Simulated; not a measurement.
# Formation energy and levels of the substitutional impurity Y_Sn in SnO2 (P4_2/mnm)

Charge states of Y_Sn in SnO2 (P4_2/mnm), set against the band edges. Model: a cell of 72 host atoms with 1 Sn taken out and 1 Y put in.

Main program and level: unnamed code; place-levels on r2SCAN runs: charge-transition levels and formation energies with image-charge correction and potential alignment at the atomic sites; PAW set soft_1.

**What experiment says.**

For SnO2, rutile (undoped SnO2, literature value), “Effect of Cu F Co-doping on the Properties of AgSnO2 Contact” (2019, pmc:6679235) quotes earlier work: band gap (band gap of intrinsic SnO2, quoted experimental value) 3.6 eV [Literature value cited in passing in the theory part; measurement method, temperature and …].

### Step 1. Set-up

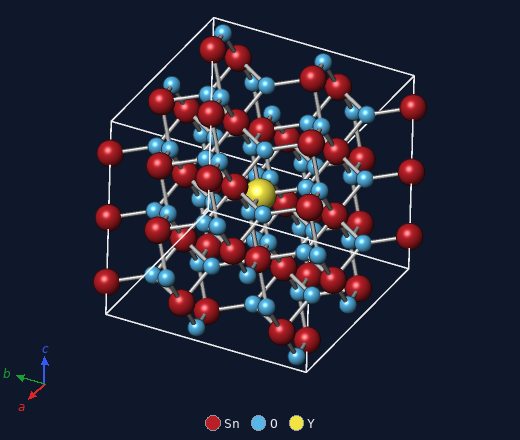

The starting structure, seen from a free direction (tin red, oxygen blue, yttrium yellow). Some periodic images of atoms are drawn too.

The cell holds 72 atoms: 23 Sn, 48 O and 1 Y. Cell: a = 9.516 Å, b = 9.516 Å, c = 9.602 Å, α = 90.0°, β = 90.0°, γ = 90.0°. It derives from SnO2 (space group P4_2/mnm). Nearest the centre at fractional (0.500, 0.500, 0.667): Y68 at 0.00 Å, O71 at 2.06 Å, O18 at 2.06 Å, O28 at 2.07 Å, O45 at 2.07 Å, O34 at 2.07 Å, O51 at 2.07 Å, Sn62 at 3.20 Å.

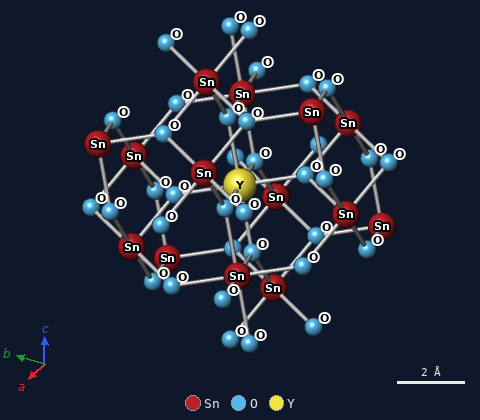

The atoms within 5 Å of the centre.

Coordinates:

```xyz
72
Lattice="9.5155 0.0000 0.0000 0.0000 9.5155 0.0000 0.0000 0.0000 9.6020" Properties=species:S:1:pos:R:3 pbc="T T T"
Sn    2.3789    2.3789    1.6003
Sn    0.0000    0.0000    0.0000
O     0.9233    3.8345    1.6003
O     3.8345    0.9233    1.6003
O     1.4556    1.4556    0.0000
O     3.3022    3.3022    0.0000
Sn    2.3789    2.3789    4.8010
Sn    0.0000    0.0000    3.2007
O     0.9233    3.8345    4.8010
O     3.8345    0.9233    4.8010
O     1.4556    1.4556    3.2007
O     3.3022    3.3022    3.2007
Sn    2.3789    2.3789    8.0017
Sn    0.0000    0.0000    6.4014
O     0.9233    3.8345    8.0017
O     3.8345    0.9233    8.0017
O     1.4556    1.4556    6.4014
O     3.3022    3.3022    6.4014
Sn    2.3789    7.1366    1.6003
Sn    0.0000    4.7578    0.0000
O     0.9233    8.5922    1.6003
O     3.8345    5.6810    1.6003
O     1.4556    6.2134    0.0000
O     3.3022    8.0599    0.0000
Sn    2.3789    7.1366    4.8010
Sn    0.0000    4.7578    3.2007
O     0.9233    8.5922    4.8010
O     3.8345    5.6810    4.8010
O     1.4556    6.2134    3.2007
O     3.3022    8.0599    3.2007
Sn    2.3789    7.1366    8.0017
Sn    0.0000    4.7578    6.4014
O     0.9233    8.5922    8.0017
O     3.8345    5.6810    8.0017
O     1.4556    6.2134    6.4014
O     3.3022    8.0599    6.4014
Sn    7.1366    2.3789    1.6003
Sn    4.7578    0.0000    0.0000
O     5.6810    3.8345    1.6003
O     8.5922    0.9233    1.6003
O     6.2134    1.4556    0.0000
O     8.0599    3.3022    0.0000
Sn    7.1366    2.3789    4.8010
Sn    4.7578    0.0000    3.2007
O     5.6810    3.8345    4.8010
O     8.5922    0.9233    4.8010
O     6.2134    1.4556    3.2007
O     8.0599    3.3022    3.2007
Sn    7.1366    2.3789    8.0017
Sn    4.7578    0.0000    6.4014
O     5.6810    3.8345    8.0017
O     8.5922    0.9233    8.0017
O     6.2134    1.4556    6.4014
O     8.0599    3.3022    6.4014
Sn    7.1366    7.1366    1.6003
Sn    4.7578    4.7578    0.0000
O     5.6810    8.5922    1.6003
O     8.5922    5.6810    1.6003
O     6.2134    6.2134    0.0000
O     8.0599    8.0599    0.0000
Sn    7.1366    7.1366    4.8010
Sn    4.7578    4.7578    3.2007
O     5.6810    8.5922    4.8010
O     8.5922    5.6810    4.8010
O     6.2134    6.2134    3.2007
O     8.0599    8.0599    3.2007
Sn    7.1366    7.1366    8.0017
Y     4.7578    4.7578    6.4014
O     5.6810    8.5922    8.0017
O     8.5922    5.6810    8.0017
O     6.2134    6.2134    6.4014
O     8.0599    8.0599    6.4014
```

Screening for the image-charge correction: ε∞ = (4.60, 4.60, 4.91), ε0 = (13.48, 13.48, 10.42), from a response run on this crystal (DFPT, PBEsol) at that run's own cell.

The cell's shortest repeat is 9.5 Å.

### Step 2. The runs of each charge state

Levels follow from differences of total energies between charge states, each relaxed by itself.

Random displacements of about 0.05 Å break the site symmetry at the start, so that the relaxation can reach a distorted minimum if there is one. Forces are taken at one point at (¼, ¼, ¼). The cell holds 1 electron more than the neutral one, with a uniform background that keeps it neutral on the whole.

The sampling was tested on the host first: at the k-points planned (1x1x1 shifted 0.25 0.25 0.25) its energy lies 0.000 eV an atom from the dense-mesh value, under the bound of 0.02 eV set for this test; that bounds the host's error, not the defect's.

One of the inputs; charge, spin and start change from state to state.

File qm1.relax/input.yaml:

```yaml
crystal:
  lattice:
    - [4.75775154, 0.0, 0.0]
    - [0.0, 4.75775154, 0.0]
    - [0.0, 0.0, 3.20068146]
  atoms:
    - { symbol: Sn, position: [0.5, 0.5, 0.5] }
    - { symbol: Sn, position: [0.0, 0.0, 0.0] }
    - { symbol: O, position: [0.19405723, 0.80594277, 0.5] }
    - { symbol: O, position: [0.80594277, 0.19405723, 0.5] }
    - { symbol: O, position: [0.30594277, 0.30594277, 0.0] }
    - { symbol: O, position: [0.69405723, 0.69405723, 0.0] }
  supercell: [2, 2, 3]
  defects: [{ substitution: { at: 67, symbol: "Y" } }]
total_charge: -1
basis:
  ecutwfc: 500
  xc_grid: 2
hamiltonian:
  xc: r2scan
  pseudopotentials: { kind: paw, paw: { folder: soft_1 } }
kpoints:
  mp_grid: { grid: [1, 1, 1], shift: [0.25, 0.25, 0.25] }
scf:
  occupations: { method: fixed }
  max_iter: 80
output:
  forces: true
  charged_corrections: { epsilon: [4.6, 4.6, 4.91], static_epsilon: [13.48, 13.48, 10.42] }
relax:
  f_tol: 0.02
  max_steps: 80
  random_displacement: { amplitude: 0.05, seed: 6725 }
checkpoint:
  write: "../qm1.relax.run"
  compress: false
  write_wavefunctions: true
  write_every: 100000
```

On the command line:

```
$ dft run input.yaml --threads 4 --pin off --max-ram 15073MiB --backend cpu --events-out ev --progress --plain --runs-dir out
```

The relaxed structure is kept and the sampling changed to a 2×2×2 shifted mesh.

The run of this state that the levels use, under r2SCAN:

File qm1.point/input.yaml:

```yaml
crystal:
  checkpoint: "../qm1.relax.run"
  host: checkpoint
total_charge: -1
basis:
  ecutwfc: 500
  xc_grid: 2
hamiltonian:
  xc: r2scan
  pseudopotentials: { kind: paw, paw: { folder: soft_1 } }
kpoints:
  mp_grid: { grid: [2, 2, 2], shift: [0.5, 0.5, 0.5] }
scf:
  occupations: { method: fermi_dirac, width: 0.01 }
  max_iter: 80
output:
  forces: true
  eigenvalues: true
  charged_corrections:
    epsilon: [4.6, 4.6, 4.91]
    static_epsilon: [13.48, 13.48, 10.42]
    defect_position: [0.5, 0.5, 0.666667]
  eigenstates: { localisation: true }
  populations: true
  band_densities: [{ bands: [v1, v1] }, { bands: [c1, c1] }]
  write_density: true
  write_potential: true
  volumetric_format: npy
checkpoint:
  read: "../qm1.relax.run"
  write: "../qm1.point.run"
  compress: false
  write_wavefunctions: false
  write_every: 100000
```

Relaxations under r2SCAN at one point at (¼, ¼, ¼); times on 4 threads of Arm Neoverse V1, shared host:

| charge | moment (μB) | occupations | outcome | steps | largest displacement against the far atoms (Å) | time |
| --- | --- | --- | --- | --- | --- | --- |
| −1 | 0 | fixed | converged | 4 | 0.15 | 3 min |
| 0 | 1 | fixed | converged | 5 | 0.15 | 6.8 min |
| +1 | 0 | fixed | converged | 4 | 0.16 | 3 min |
| +1 | 2 | fixed | converged | 7 | 0.16 | 12 min |

Single points under r2SCAN at a 2×2×2 shifted mesh; times on 4 threads of Arm Neoverse V1, shared host:

| charge | moment (μB) | occupations | outcome | time |
| --- | --- | --- | --- | --- |
| −1 | 0 | fermi-dirac | converged | 3.2 min |
| 0 | 1 | fermi-dirac | converged | 7.7 min |
| +1 | 0 | fermi-dirac | converged | 3.7 min |
| +1 | 2 | fermi-dirac | converged | 9.5 min |

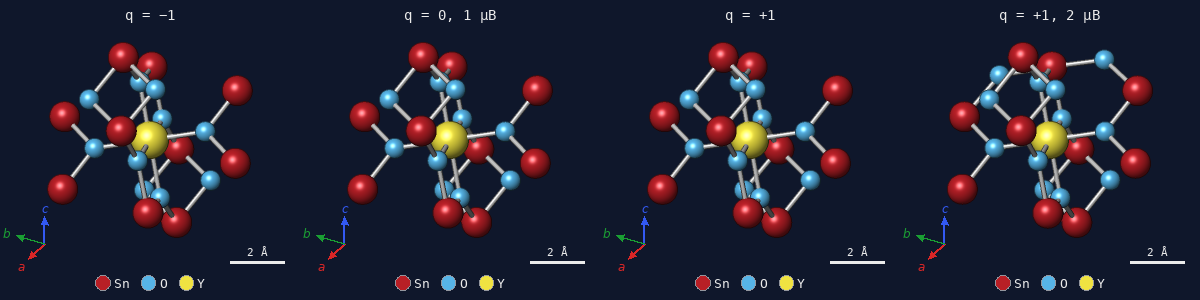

The structures near the centre after relaxation with r2SCAN, by charge.

Distances (Å) from Y68 to the nearest atoms after relaxation with r2SCAN:

| charge | moment (μB) | 1. | 2. | 3. | 4. | 5. | 6. |
| --- | --- | --- | --- | --- | --- | --- | --- |
| −1 | 0 | O 2.18 | O 2.18 | O 2.21 | O 2.21 | O 2.21 | O 2.21 |
| 0 | 1 | O 2.18 | O 2.18 | O 2.21 | O 2.21 | O 2.21 | O 2.21 |
| +1 | 0 | O 2.18 | O 2.18 | O 2.22 | O 2.22 | O 2.22 | O 2.22 |
| +1 | 2 | O 2.18 | O 2.18 | O 2.22 | O 2.22 | O 2.22 | O 2.22 |

### Step 3. Levels against the band edges, r2SCAN

A charged cell interacts with its images and the background, and its potential has another zero than the host's. place-levels removes the first by a point-charge model, screened by the static dielectric constant since the ions have relaxed around the charge, and the second by comparing potentials at atoms far from the defect.

The host is a run of the defect-free crystal in the same cutoffs, grids and k-points, so that basis and sampling errors cancel in part in the differences. The host is run in a cell of 6 atoms on a matching mesh. Its band edges are searched through the zone by a band path, so the gap is smaller than, or equal to, that on the mesh. Chemical potentials are energies per atom of Sn (alpha-Sn (diamond)) and Y (hcp), run with the same functional and cutoff.

File levels.point.yaml:

```yaml
host:
  run: host.point.run
states: [qm1.point.run, q0_M1.point.run, qp1.point.run, qp1_M2.point.run]
geometry_from:
  qm1.point.run: qm1.relax.run
  q0_M1.point.run: q0_M1.relax.run
  qp1.point.run: qp1.relax.run
  qp1_M2.point.run: qp1_M2.relax.run
  host.point.run: host.relax.run
chemical_potentials:
  Sn:
    energy: -6038.703821
    dataset: <sha256 of the dataset>
  "Y":
    energy: -3859.72699
    dataset: "<sha256 of the dataset>"
epsilon: [4.6, 4.6, 4.91]
static_epsilon: [13.48, 13.48, 10.42]
vertical:
  - { from: qm1.point.run, to: qm1.point_neutral.run }
  - { from: qp1.point.run, to: qp1.point_neutral.run }
  - { from: qp1_M2.point.run, to: qp1_M2.point_neutral.run }
```

On the command line:

```
$ dft place-levels levels.point.yaml -- --threads 4 --pin off --max-ram 15073MiB
```

Numbers of over 12 decimals in the logs are rounded to 6 here.

The program printed:

```text
[... repeated set-up lines and file paths are left out, and long positions are rounded to six places ...]
(+1/0) 0.000 eV above the valence edge (-0.234 eV without the band-filling correction), 1.795 eV under the conduction edge
(0/-1) 0.038 eV above the valence edge, 1.757 eV under the conduction edge
formation energy of charge +1: -2.255 eV with the Fermi level at the valence edge
formation energy of charge 0: -2.255 eV with the Fermi level at the valence edge
formation energy of charge -1: -2.217 eV with the Fermi level at the valence edge
vertical -1 to 0: no energy, since no alignment is typed
  the change from vertical[0].from (qm1.point.run) to vertical[0].to (qm1.point_neutral.run): by its potential at epsilon [4.6, 4.6, 4.91] it stands at 0.500 0.500 0.667, with an rms radius of about 6.1 Å (3.1 3.1 4.3 Å across the planes of the cell's [...]
vertical +1 to 0: no energy, since no alignment is typed
  the change from vertical[1].from (qp1.point.run) to vertical[1].to (qp1.point_neutral.run): by its potential at epsilon [4.6, 4.6, 4.91] it stands at 0.500 0.500 0.165, with an rms radius of about 7.0 Å (3.8 3.8 4.4 Å across the planes of the cell's [...]
vertical +1 to 0: no energy, since no alignment is typed
  the change from vertical[2].from (qp1_M2.point.run) to vertical[2].to (qp1_M2.point_neutral.run): by its potential at epsilon [4.6, 4.6, 4.91] it stands at 0.501 0.499 0.665, with an rms radius of about 5.5 Å (2.3 2.3 4.5 Å across the planes of the cell's [...]
  edges by r2scan, gap 1.795 eV; the host is sampled to repeats of 26.91 Å
  the defect's cells are sampled to repeats of 26.91 Å, like sampling
  charge +1: -170062.7952 eV with its correction of +0.023 eV, at epsilon [13.48, 13.48, 10.42], aligned at sites: -0.1493 eV, mean over 37 atomic sites at or beyond 4.76 Å from the defect at [0.5000, 0.5000, 0.6667], with -0.010748 for the charge's moments [...]
  charge 0: +0.000 eV for its dipole among its images, +0.000 omitted
  charge -1: -170045.1238 eV with its correction of +0.150 eV, at epsilon [13.48, 13.48, 10.42], aligned at sites: +0.0217 eV, mean over 37 atomic sites at or beyond 4.76 Å from the defect at [0.5000, 0.5000, 0.6667], with -0.021070 for the charge's moments [...]
  charge +1: states[3] (qp1_M2.point.run) stands 0.198 eV higher, with a moment of 2.00 μB against 0.00
  states[3] (qp1_M2.point.run): levels filled in part (TS 0.005 eV): its energy is of no whole electron's
  of states[2] (qp1.point.run): it parts from the run at its places by a charge that spreads by about 4.4 Å along one vector (1.7 Å or more is wide), by its potential at epsilon [4.6, 4.6, 4.91], taken for that of held ions (one typed too small widens it), [...]
  of states[1] (q0_M1.point.run): stability_check_not_made
  of states[0] (qm1.point.run): it parts from the run at its places by a charge that spreads by about 4.3 Å along one vector (1.7 Å or more is wide), by its potential at epsilon [4.6, 4.6, 4.91], taken for that of held ions (one typed too small widens it), [...]
  of states[3] (qp1_M2.point.run): it parts from the run at its places by a charge that spreads by about 4.5 Å along one vector (1.7 Å or more is wide), by its potential at epsilon [4.6, 4.6, 4.91], taken for that of held ions (one typed too small widens it), [...]
  of vertical[0].from (qm1.point.run): it parts from the run at its places by a charge that spreads by about 4.3 Å along one vector (1.7 Å or more is wide), by its potential at epsilon [4.6, 4.6, 4.91], taken for that of held ions (one typed too small widens [...]
  of vertical[0].to (qm1.point_neutral.run): stability_check_not_made
  of vertical[1].from (qp1.point.run): it parts from the run at its places by a charge that spreads by about 4.4 Å along one vector (1.7 Å or more is wide), by its potential at epsilon [4.6, 4.6, 4.91], taken for that of held ions (one typed too small widens [...]
  of vertical[1].to (qp1.point_neutral.run): stability_check_not_made
  vertical[2].from (qp1_M2.point.run): levels filled in part (TS 0.005 eV): its energy is of no whole electron's
  of vertical[2].from (qp1_M2.point.run): its moments are held at its close (magnetization.spin_locking), by a field of 0.050 eV a Bohr magneton, and its energy and levels are of the state that this holds: a run that lets them go can end lower; [...]
  of vertical[2].to (qp1_M2.point_neutral.run): stability_check_not_made
```

The job ended after 0.5 s (4 threads of Arm Neoverse V1, shared host).

(Continued in part 2 of 2.)

[Logs are printed without paths, hosts, clocks, repeated set-up lines and the standing remarks that a program may print on its own settings, such as how far it seeks lower states.]

[Hosts, paths, dates, database ids (printed as entryN), source tags and the programs' standing remarks are cut or masked in the printed files.]

[Where a table of states has a column of steps, it counts the stored structures, which are thinned; the runs took as many ionic steps or more.]

[A defect's name tells the site on which it was built; relaxed atoms can leave that site.]

[For some hosts the program warned that the k-mesh of the response run may be too coarse for force constants and the static dielectric constant; such warnings are not shown here.]
